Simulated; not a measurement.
# Bands of KTaO₃ along high-symmetry lines

KTaO₃ in the cubic space group Pm3̄m, with a = 3.988 Å. The bands below were taken from a PBEsol calculation by the program (a plane-wave cutoff of 300 eV and 6 × 6 × 6 k-points). Dots are the computed points. Zero is the top of the valence band.

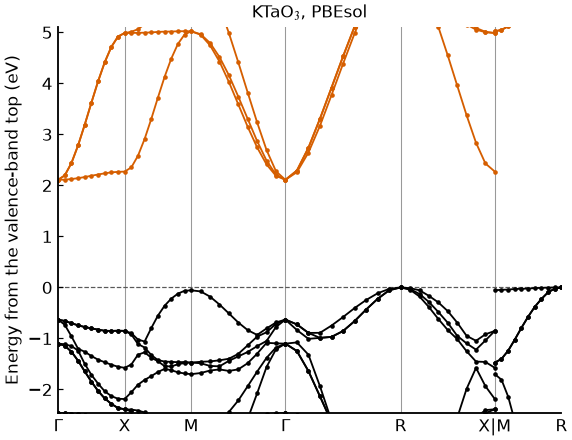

**Where on the path is the highest filled state?** At R.

**Where does the lowest empty state lie?** At Γ.

**Is the gap on this path direct, and how large is it?** Indirect, 2.11 eV; the smallest vertical gap is 2.74 eV.

PBEsol as a rule gives too small a gap, so the measured one is probably larger. The run leaves out spin–orbit coupling, which for Ta splits and shifts bands noticeably.

Cost of the run (SCF, optical response and bands, PBEsol, KTaO3, 5 atoms, k-mesh 6×6×6, cutoff 300 eV, dense mesh 8×8×8): 8.8 s of wall time on 4 threads of AMD EPYC 7B13 (Zen 3), shared host.
